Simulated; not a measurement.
**Angle-resolved view of trilayer GaS**

How far below the vacuum do the levels of trilayer GaS lie, and where along the normal do they sit?

Method: DFT, PBEsol, plane-wave PAW, default files, scalar-relativistic.

## (1) Set-up

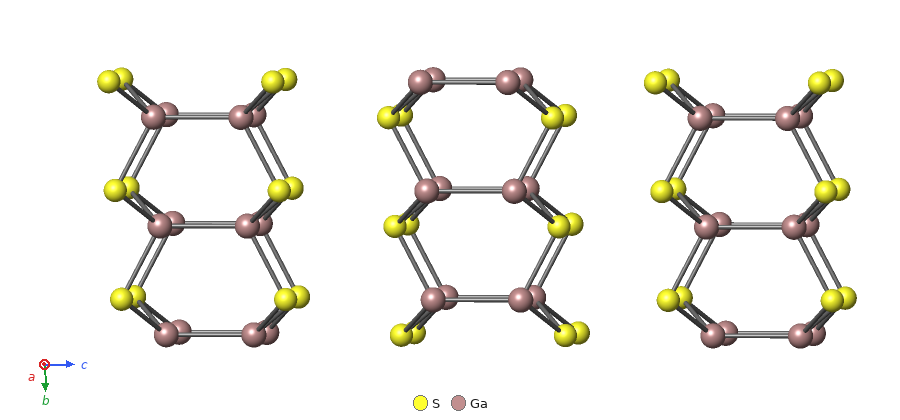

The cell as given, from the side, with the c axis across the page (sulfur yellow, gallium pink). 2×3×1 cells are drawn.

The cell holds 12 atoms: 6 S and 6 Ga. Its edges and angles: a = 3.585 Å, b = 3.585 Å, c = 35.150 Å, α = 90.0°, β = 90.0°, γ = 120.0°. It derives from GaS. How the cell was made: sheets cut from a layered crystal; 3 sheets; fields of 0 to 0.4 V/Å follow. Regions: L1, 1 atom (1 S); L2, 1 atom (1 Ga); L3, 1 atom (1 Ga); mid, 2 atoms (2 Ga); rest, 7 atoms (5 S and 2 Ga). Vacuum lies along c.

## (2) Relaxation

Levels and vacuum steps follow bond lengths, so the atoms are relaxed first. A dispersion term is on, which sets the spacing of the sheets.

Input file input.yaml:

```yaml
crystal:
  lattice:
    - [3.585, 0.0, 0.0]
    - [-1.7925, 3.104701073, 0.0]
    - [0.0, 0.0, 35.15]
  atoms:
    - { symbol: S, position: [0.666666667, 0.333333333, 0.786628734] }
    - { symbol: Ga, position: [0.333333333, 0.666666667, 0.755761024] }
    - { symbol: Ga, position: [0.333333333, 0.666666667, 0.685206259] }
    - { symbol: S, position: [0.666666667, 0.333333333, 0.654338549] }
    - { symbol: S, position: [0.333333333, 0.666666667, 0.566145092] }
    - { symbol: Ga, position: [0.666666667, 0.333333333, 0.535277383] }
    - { symbol: Ga, position: [0.666666667, 0.333333333, 0.464722617] }
    - { symbol: S, position: [0.333333333, 0.666666667, 0.433854908] }
    - { symbol: S, position: [0.666666667, 0.333333333, 0.345661451] }
    - { symbol: Ga, position: [0.333333333, 0.666666667, 0.314793741] }
    - { symbol: Ga, position: [0.333333333, 0.666666667, 0.244238976] }
    - { symbol: S, position: [0.666666667, 0.333333333, 0.213371266] }
kpoints:
  mp_grid: { grid: [6, 6, 1] }
scf:
  occupations: { method: fermi_dirac, width: 0.02 }
  n_extra_bands: 11
hamiltonian:
  xc: pbesol
  pseudopotentials: { kind: paw }
  dispersion: d3bj
output:
  forces: true
  write_potential: true
  volumetric_format: []
relax:
  f_tol: 0.03
  max_steps: 45
```

Command:

```
$ dft run input.yaml --threads 4 --pin off --max-ram 11264MiB --backend cpu --events-out ev --progress --plain --runs-dir out
```

Numbers of over 12 decimals in the logs are rounded to 6 here.

The program printed:

```text
scf.n_extra_bands = 11 over 57 filled bands (N_el = 114.0): the run solves 68 bands
Engine: dft, aarch64-unknown-linux-gnu
Pseudopotentials: kind: paw
Pseudopotential: S, paw, valence charge 6, recommended cutoff 420 eV (normal), S.paw
Pseudopotential: Ga, paw, valence charge 13, recommended cutoff 420 eV (normal), Ga.paw
Functional definition: PBEsol
  exchange = pbesol_x
  correlation = pbesol_c
Crystal: 12 atoms, lattice volume = 391.232 Å³
Basis set: ecut = 420 eV, 7503 PW (Γ), exchange–correlation on 48×48×480 points (8 copies of the dense FFT grid, shifted against one another)
Bands: 68, of which v1, the nominal top of the filled ones, is band 57 counted from 1 (56 counted from 0)
Symmetry: 12 space group operations
Space group: P-6m2 (ITA 187), of the structure as read, at distance tolerance 7.3e-5 Å
k-points: 7 of 36 (time reversal used)
Non-local potential: S, projectors of the file, l = 0: 2, l = 1: 2, l = 2: 2
Non-local potential: Ga, projectors of the file, l = 0: 2, l = 1: 2, l = 2: 3, l = 3: 1
PAW form: soft (Blöchl's): semilocal exchange-correlation on the pseudo side does not see the compensation charge
PAW frozen core: S, regenerated for the run's functional, and the local potential with it (the file was generated under x = pbe(κ = 0.804, μ = 0.219515), c = pbe(β = 0.066725))
PAW frozen core: Ga, regenerated for the run's functional, and the local potential with it (the file was generated under x = pbe(κ = 0.804, μ = 0.219515), c = pbe(β = 0.066725))
PAW one-centre angular grid: S, 110 points (default); XC on 64 Gauss nodes
PAW one-centre angular grid: Ga, 590 points (default); XC on 64 Gauss nodes
Initial density: superposition of atomic densities (neutral atoms: chi_scale 0, normalization atom), corrected by the library's trained network
Initial wavefunctions: pseudopotential atomic-orbital guess
Functional: x = pbesol(κ = 0.804, μ = 0.123457), c = pbesol(β = 0.046)
SCF iter   1: F=—  HF=-27779.052577 eV  |F-HF|=—  |Δ(HF+E_count)|=         —  Δρ=4.21e-3  dr2=1.57e-1  ethr=1.77e-3  ⟨swp⟩=7.3  Hψ=1895  notcnv=0
preconditioner: auto → Resta (q_TF=auto, 2.221 Å⁻¹)  ε∞=3.1  [insulator: Δε(μ)=1.724 eV  Ē_g=13.938 eV  σ=0.020 eV  W_gap=1.00  n_scr=90 (ndim 8)  ℏωp=20.0 eV  f_vac=0.349  D(μ)=0.00/eV (n_scr^D=0)  ε∞_Penn≈3.1  vacuum switching on, ρ_ref=1.4e-2 e/Å³]
SCF iter   2: F=—  HF=-27779.016517 eV  |F-HF|=—  |Δ(HF+E_count)|=   3.61e-2  Δρ=1.34e-3  dr2=1.71e-2  ethr=1.38e-4  ⟨swp⟩=3.0  Hψ=965  notcnv=0  defer=35
SCF iter   3: F=—  HF=-27779.015090 eV  |F-HF|=—  |Δ(HF+E_count)|=   1.43e-3  Δρ=6.90e-4  dr2=5.10e-3  ethr=1.50e-5  ⟨swp⟩=2.4  Hψ=670  notcnv=0  defer=35
SCF iter   4: F=—  HF=-27779.014835 eV  |F-HF|=—  |Δ(HF+E_count)|=   2.55e-4  Δρ=3.38e-4  dr2=7.24e-4  ethr=4.48e-6  ⟨swp⟩=2.0  Hψ=553  notcnv=0  defer=35
SCF iter   5: F=—  HF=-27779.014918 eV  |F-HF|=—  |Δ(HF+E_count)|=   8.22e-5  Δρ=9.45e-5  dr2=3.57e-5  ethr=6.35e-7  ⟨swp⟩=2.1  Hψ=696  notcnv=0  defer=35
SCF iter   6: F=-27779.014937 eV  HF=-27779.014943 eV  |F-HF|=5.78e-6  |Δ(HF+E_count)|=   2.54e-5  Δρ=4.15e-5  dr2=5.28e-6  ethr=1.97e-8  ⟨swp⟩=11.3  Hψ=4938  notcnv=0
SCF 1 converged in 6 iterations: F = -27779.014937 eV  dr2 = 5.28e-6
  greatest PAW one-centre occupation: 0.995 electrons in one spin orbital (limit 2), on the Ga atom at site 10 (counted from 0), in its partial waves of l = 2
relax step   1: F+E_penalty+E_count = -27779.01493719 eV  Δ(F+E_penalty+E_count) = +0.000e0 eV  max|allowed force component| = 2.465e-1 eV/Å  Δτ_max = 0.0000 Å  (6 SCF iters, dr2 threshold 2.25e-5 eV, accepted)
Initial density: handed on by an earlier stage of this run
Initial wavefunctions: those handed on with the density
iter 1 solved again at ethr=1.81e-4 eV; its pass at ethr=3.10e-3 eV (dr2=2.06e-1 eV) is discarded
SCF iter   1: F=—  HF=-27779.098653 eV  |F-HF|=—  |Δ(HF+E_count)|=         —  Δρ=1.11e-2  dr2=2.12e-1  ethr=1.81e-4  ⟨swp⟩=1.7  Hψ=1799  notcnv=0  defer=31
preconditioner: auto → Resta (q_TF=auto, 2.221 Å⁻¹)  ε∞=3.0  [insulator: Δε(μ)=1.665 eV  Ē_g=14.017 eV  σ=0.020 eV  W_gap=1.00  n_scr=90 (ndim 8)  ℏωp=20.0 eV  f_vac=0.359  D(μ)=0.00/eV (n_scr^D=0)  ε∞_Penn≈3.0  vacuum switching on, ρ_ref=1.4e-2 e/Å³]
SCF iter   2: F=—  HF=-27779.074746 eV  |F-HF|=—  |Δ(HF+E_count)|=   2.39e-2  Δρ=5.51e-3  dr2=6.14e-2  ethr=1.81e-4  ⟨swp⟩=2.1  Hψ=577  notcnv=0  defer=31
SCF iter   3: F=—  HF=-27779.069497 eV  |F-HF|=—  |Δ(HF+E_count)|=   5.25e-3  Δρ=2.39e-3  dr2=2.97e-2  ethr=5.39e-5  ⟨swp⟩=3.0  Hψ=638  notcnv=0  defer=32
SCF iter   4: F=—  HF=-27779.066320 eV  |F-HF|=—  |Δ(HF+E_count)|=   3.18e-3  Δρ=2.08e-4  dr2=2.32e-4  ethr=2.60e-5  ⟨swp⟩=2.4  Hψ=595  notcnv=0  defer=32
SCF iter   5: F=—  HF=-27779.066362 eV  |F-HF|=—  |Δ(HF+E_count)|=   4.19e-5  Δρ=1.19e-4  dr2=5.55e-5  ethr=2.03e-7  ⟨swp⟩=2.0  Hψ=900  notcnv=0  defer=32
SCF iter   6: F=—  HF=-27779.066359 eV  |F-HF|=—  |Δ(HF+E_count)|=   2.34e-6  Δρ=3.86e-5  dr2=9.39e-6  ethr=4.87e-8  ⟨swp⟩=2.0  Hψ=832  notcnv=0  defer=32
SCF iter   7: F=-27779.066360 eV  HF=-27779.066360 eV  |F-HF|=1.52e-7  |Δ(HF+E_count)|=   1.02e-6  Δρ=1.33e-5  dr2=7.76e-7  ethr=3.33e-9  ⟨swp⟩=10.9  Hψ=4642  notcnv=0
SCF 2 converged in 7 iterations: F = -27779.066360 eV  dr2 = 7.76e-7
  greatest PAW one-centre occupation: 0.995 electrons in one spin orbital (limit 2), on the Ga atom at site 1 (counted from 0), in its partial waves of l = 2
relax step   2: F+E_penalty+E_count = -27779.06636023 eV  Δ(F+E_penalty+E_count) = -5.142e-2 eV  max|allowed force component| = 3.365e-2 eV/Å  Δτ_max = 0.1944 Å  (7 SCF iters, dr2 threshold 3.80e-6 eV, accepted)
SCF iter   1: F=—  HF=-27779.108011 eV  |F-HF|=—  |Δ(HF+E_count)|=         —  Δρ=1.17e-2  dr2=2.32e-1  ethr=2.07e-3  ⟨swp⟩=5.7  Hψ=1407  notcnv=0  defer=17
preconditioner: auto → Resta (q_TF=auto, 2.221 Å⁻¹)  ε∞=3.0  [insulator: Δε(μ)=1.541 eV  Ē_g=14.030 eV  σ=0.020 eV  W_gap=1.00  n_scr=90 (ndim 8)  ℏωp=20.0 eV  f_vac=0.367  D(μ)=0.00/eV (n_scr^D=0)  ε∞_Penn≈3.0  vacuum switching on, ρ_ref=1.4e-2 e/Å³]
SCF iter   2: F=—  HF=-27779.081045 eV  |F-HF|=—  |Δ(HF+E_count)|=   2.70e-2  Δρ=5.86e-3  dr2=6.73e-2  ethr=2.04e-4  ⟨swp⟩=2.4  Hψ=689  notcnv=0  defer=32
SCF iter   3: F=—  HF=-27779.075637 eV  |F-HF|=—  |Δ(HF+E_count)|=   5.41e-3  Δρ=2.45e-3  dr2=3.79e-2  ethr=5.91e-5  ⟨swp⟩=3.1  Hψ=604  notcnv=0  defer=32
SCF iter   4: F=—  HF=-27779.071318 eV  |F-HF|=—  |Δ(HF+E_count)|=   4.32e-3  Δρ=2.23e-4  dr2=1.82e-4  ethr=3.33e-5  ⟨swp⟩=2.4  Hψ=606  notcnv=0  defer=32
SCF iter   5: F=—  HF=-27779.071311 eV  |F-HF|=—  |Δ(HF+E_count)|=   6.38e-6  Δρ=1.21e-4  dr2=5.77e-5  ethr=1.60e-7  ⟨swp⟩=2.6  Hψ=895  notcnv=0  defer=32
SCF iter   6: F=—  HF=-27779.071397 eV  |F-HF|=—  |Δ(HF+E_count)|=   8.63e-5  Δρ=2.86e-5  dr2=6.11e-6  ethr=5.06e-8  ⟨swp⟩=2.0  Hψ=846  notcnv=0  defer=32
SCF iter   7: F=—  HF=-27779.071398 eV  |F-HF|=—  |Δ(HF+E_count)|=   9.58e-7  Δρ=9.41e-6  dr2=6.91e-7  ethr=5.36e-9  ⟨swp⟩=2.0  Hψ=837  notcnv=0  defer=32
SCF iter   8: F=-27779.071399 eV  HF=-27779.071399 eV  |F-HF|=3.25e-8  |Δ(HF+E_count)|=   1.28e-7  Δρ=3.23e-6  dr2=6.04e-8  ethr=8.77e-11  ⟨swp⟩=10.0  Hψ=3855  notcnv=0
SCF 3 converged in 8 iterations: F = -27779.071399 eV  dr2 = 6.04e-8
relax step   3: F+E_penalty+E_count = -27779.07139862 eV  Δ(F+E_penalty+E_count) = -5.038e-3 eV  max|allowed force component| = 4.705e-2 eV/Å  Δτ_max = 0.1778 Å  (8 SCF iters, accepted)
SCF iter   1: F=—  HF=-27779.077859 eV  |F-HF|=—  |Δ(HF+E_count)|=         —  Δρ=4.22e-3  dr2=3.02e-2  ethr=2.51e-4  ⟨swp⟩=4.9  Hψ=1228  notcnv=0  defer=32
preconditioner: auto → Resta (q_TF=auto, 2.221 Å⁻¹)  ε∞=3.0  [insulator: Δε(μ)=1.589 eV  Ē_g=14.024 eV  σ=0.020 eV  W_gap=1.00  n_scr=90 (ndim 8)  ℏωp=20.0 eV  f_vac=0.364  D(μ)=0.00/eV (n_scr^D=0)  ε∞_Penn≈3.0  vacuum switching on, ρ_ref=1.4e-2 e/Å³]
SCF iter   2: F=—  HF=-27779.074393 eV  |F-HF|=—  |Δ(HF+E_count)|=   3.47e-3  Δρ=2.10e-3  dr2=8.72e-3  ethr=2.65e-5  ⟨swp⟩=2.3  Hψ=702  notcnv=0  defer=32
SCF iter   3: F=—  HF=-27779.073524 eV  |F-HF|=—  |Δ(HF+E_count)|=   8.69e-4  Δρ=9.37e-4  dr2=3.86e-3  ethr=7.65e-6  ⟨swp⟩=2.3  Hψ=570  notcnv=0  defer=32
SCF iter   4: F=—  HF=-27779.073090 eV  |F-HF|=—  |Δ(HF+E_count)|=   4.34e-4  Δρ=7.88e-5  dr2=3.72e-5  ethr=3.39e-6  ⟨swp⟩=2.0  Hψ=579  notcnv=0  defer=32
SCF iter   5: F=—  HF=-27779.073075 eV  |F-HF|=—  |Δ(HF+E_count)|=   1.46e-5  Δρ=3.95e-5  dr2=6.89e-6  ethr=3.26e-8  ⟨swp⟩=2.3  Hψ=850  notcnv=0  defer=32
SCF iter   6: F=—  HF=-27779.073076 eV  |F-HF|=—  |Δ(HF+E_count)|=   2.79e-7  Δρ=1.17e-5  dr2=7.75e-7  ethr=6.05e-9  ⟨swp⟩=2.0  Hψ=839  notcnv=0  defer=32
SCF iter   7: F=—  HF=-27779.073076 eV  |F-HF|=—  |Δ(HF+E_count)|=   7.46e-8  Δρ=4.22e-6  dr2=1.01e-7  ethr=8.77e-11  ⟨swp⟩=10.0  Hψ=3857  notcnv=0
SCF iter   8: F=-27779.073076 eV  HF=-27779.073076 eV  |F-HF|=6.42e-9  |Δ(HF+E_count)|=   9.12e-9  Δρ=1.32e-6  dr2=9.66e-9  ethr=8.77e-11  ⟨swp⟩=9.0  Hψ=3392  notcnv=0
SCF 4 converged in 8 iterations: F = -27779.073076 eV  dr2 = 9.66e-9
relax step   4: F+E_penalty+E_count = -27779.07307582 eV  Δ(F+E_penalty+E_count) = -1.677e-3 eV  max|allowed force component| = 2.170e-2 eV/Å  Δτ_max = 0.0618 Å  (8 SCF iters, accepted)
NSCF: frozen V_eff on 7 k-points
the band table was solved once a step of the walk had ended and its energy, with any forces and stress, was formed, with the checks that follow a solve (2352 applications of the Hamiltonian). They found nothing against the state; the energy, forces and stress were not computed again (output.eigenvalues in the input reference)
SCF converged after 8 iterations
Free energy (F): -27779.073076 eV
Harris-Foulkes:  -27779.073076 eV  (|F-HF|=6.42e-9)
Internal energy: -27779.073076 eV  (E = F + TS)
E sigma→0 (E₀):  -27779.073076 eV
Fermi energy:    2.939977 eV
--- Per-component energies (eV) ---
  E_band       = -944.401127
  E_kinetic    = 1333.818469
  E_local      = -101901.012698  (includes V_loc(G=0)·N_el)
  E_nonlocal   = 2730.173149
  E_hartree    = 50131.973347
  E_xc         = -986.710803
  E_vxc        = -871.315763  (∫ρ·V_xc dr)
  E_paw        = -15203.638750  (= ΣΔE_a)
  E_vpaw       = -2499.995541  (= ΣTr[D̂ρ^β])
  E_aug_tail   = -0.000689  (compensation charges beyond the density's cutoff)
  E_ewald      = 36113.457647
  E_disp       = -2.682311  (pairwise vdW)
  E_core_change = 5.549563  (= ΣΔE_core)
  E_smearing   = -0.000000  (= −TS)
  E_closure    = 0.000000  (closes the sum)
  Σ components = -27779.073076   (vs F -27779.073076, Δ=0.00e0)
--- Forces (eV/Å), atoms counted from 1 ---
  atom   1  S      0.00000000    -0.00000000     0.00249154
  atom   2  Ga    -0.00000000     0.00000000    -0.00295922
  atom   3  Ga    -0.00000000     0.00000000     0.00831577
  atom   4  S      0.00000000    -0.00000000    -0.01434765
  atom   5  S     -0.00000000     0.00000000     0.02170167
  atom   6  Ga     0.00000000    -0.00000000    -0.00524236
  atom   7  Ga     0.00000000    -0.00000000     0.00524236
  atom   8  S     -0.00000000     0.00000000    -0.02170167
  atom   9  S      0.00000000    -0.00000000     0.01434765
  atom  10  Ga    -0.00000000     0.00000000    -0.00831577
  atom  11  Ga    -0.00000000     0.00000000     0.00295922
  atom  12  S      0.00000000    -0.00000000    -0.00249154
  max |Σ_I F_I| component: 9.25e-17 eV/Å
--- Band table (eV; the first three rows and the last of 7) ---
  k-point 0: bands = [... 53 lower, 0.7935, 0.9754, 1.5458, 2.1578, 3.9499, 4.2411, 4.4901, 4.9276, ... 7 higher]
  k-point 1: bands = [... 53 lower, 0.4480, 1.3242, 1.6820, 2.0211, 5.0371, 5.0980, 5.1861, 5.2176, ... 7 higher]
  k-point 2: bands = [... 53 lower, -0.1268, 1.0194, 1.1073, 1.1628, 3.9832, 4.2007, 4.4348, 4.5417, ... 7 higher]
  k-point 6: bands = [... 53 lower, -0.0662, 0.2224, 0.3485, 0.3901, 3.9379, 4.1811, 4.4321, 5.4818, ... 7 higher]
--- Relaxed structure (4 steps of the walk, 4 accepted, 0 SCFs on fresh bases) ---
  F+E_penalty+E_count = -27779.07307582 eV   max|allowed force component| = 2.170e-2 eV/Å
  atoms:
    - { symbol: S, position: [0.666667, 0.333333, 0.777735] }
    - { symbol: Ga, position: [0.333333, 0.666667, 0.747241] }
    - { symbol: Ga, position: [0.333333, 0.666667, 0.678291] }
    - { symbol: S, position: [0.666667, 0.333333, 0.647962] }
    - { symbol: S, position: [0.333333, 0.666667, 0.564711] }
    - { symbol: Ga, position: [0.666667, 0.333333, 0.534427] }
    - { symbol: Ga, position: [0.666667, 0.333333, 0.465573] }
    - { symbol: S, position: [0.333333, 0.666667, 0.435289] }
    - { symbol: S, position: [0.666667, 0.333333, 0.352038] }
    - { symbol: Ga, position: [0.333333, 0.666667, 0.321709] }
    - { symbol: Ga, position: [0.333333, 0.666667, 0.252759] }
    - { symbol: S, position: [0.666667, 0.333333, 0.222265] }
```

Wall time 21 s (4 threads of Arm Neoverse V1, shared host); peak memory 0.89 GiB.

Relaxation path:

| step | energy less that of the first step (eV) | largest force component (eV/Å) |
| --- | --- | --- |
| 1 | 0.0000 | 0.2465 |
| 2 | -0.0514 | 0.0336 |
| 3 | -0.0565 | 0.0470 |
| 4 | -0.0581 | 0.0217 |

The run keeps the 12 symmetry operations that it works with, so distortions that break them were not tested.

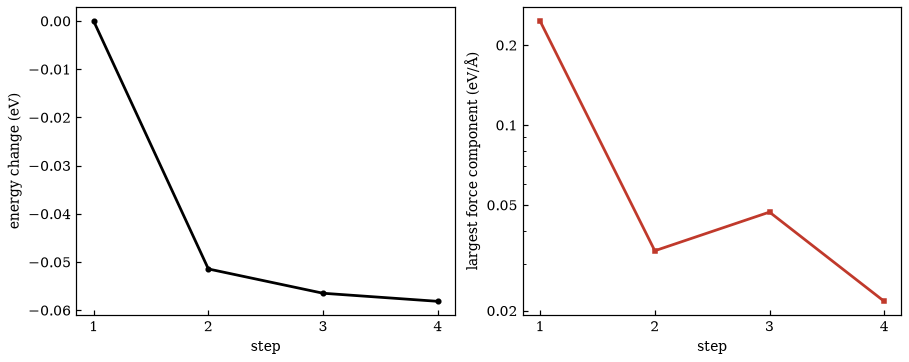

Energy and largest force along the relaxation.

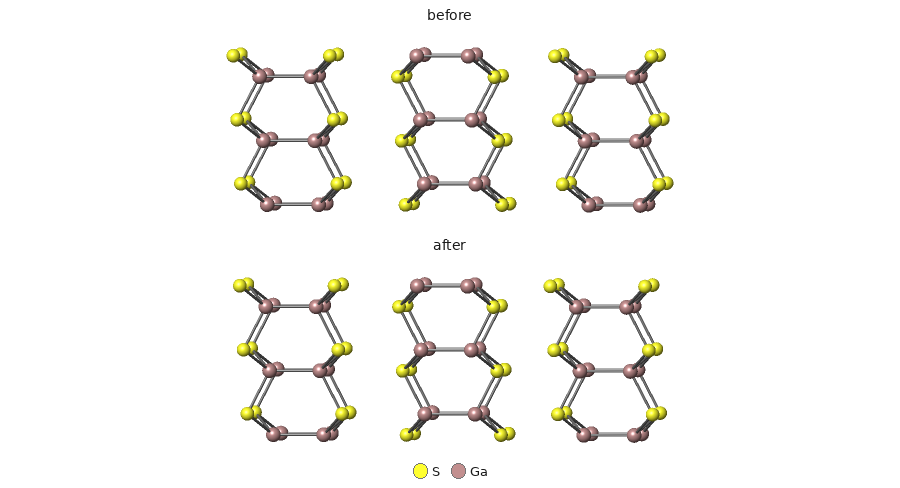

Before and after, at one scale.

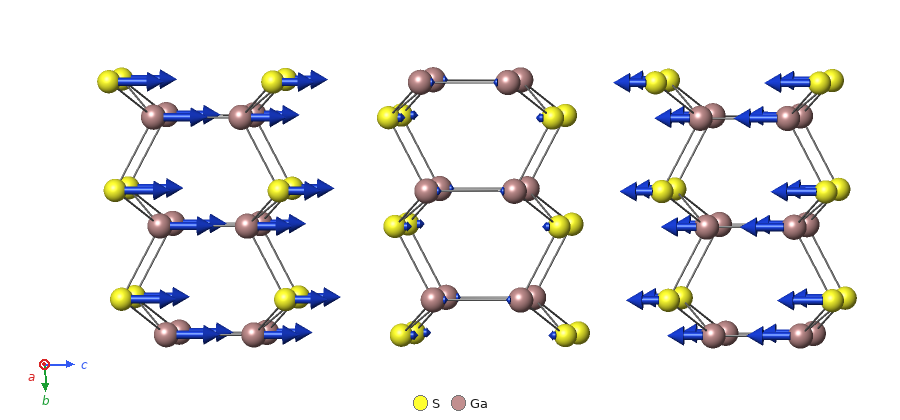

Displacements in the relaxation, exaggerated; the longest in the cell stands for 0.31 Å. 2×3×1 cells are drawn.

The atoms that moved most (Å):

| atom | dx | dy | dz | length |
| --- | --- | --- | --- | --- |
| S12 | 0.000 | 0.000 | 0.313 | 0.313 |
| S1 | 0.000 | 0.000 | -0.313 | 0.313 |
| Ga2 | 0.000 | 0.000 | -0.299 | 0.299 |
| Ga11 | 0.000 | 0.000 | 0.299 | 0.299 |
| Ga3 | 0.000 | 0.000 | -0.243 | 0.243 |
| Ga10 | 0.000 | 0.000 | 0.243 | 0.243 |
| S4 | 0.000 | 0.000 | -0.224 | 0.224 |
| S9 | 0.000 | 0.000 | 0.224 | 0.224 |

A gap read on the k-mesh alone can miss the band edges.

Numbers from this step:

```yaml
free_energy: -27779.0731 eV
fermi_energy: 2.940 eV
symmetry_operations: 12
gap_on_the_k_mesh: 1.586 eV
ionisation_potential_upper_face: 5.652 eV
upper_vacuum_level_less_the_lowest_empty_level_kohn_sham_affinity: 4.066 eV
ionisation_potential_lower_face: 5.652 eV
```

The relaxation ends 4.8 meV an atom lower, with a largest force component of 0.022 eV/Å.

(Part 1 of 4 ends here.)

[Logs are printed without paths, hosts, clocks, repeated set-up lines and the standing remarks that a program may print on its own settings, such as how far it seeks lower states.]

[Hosts, paths, dates, database ids (printed as entryN), source tags and the programs' standing remarks are cut or masked in the printed files.]

[Maps of the electrostatic potential energy from the program leave out the sawtooth potential of an applied field or a dipole correction, so their vacuum need not be flat; work functions include it.]
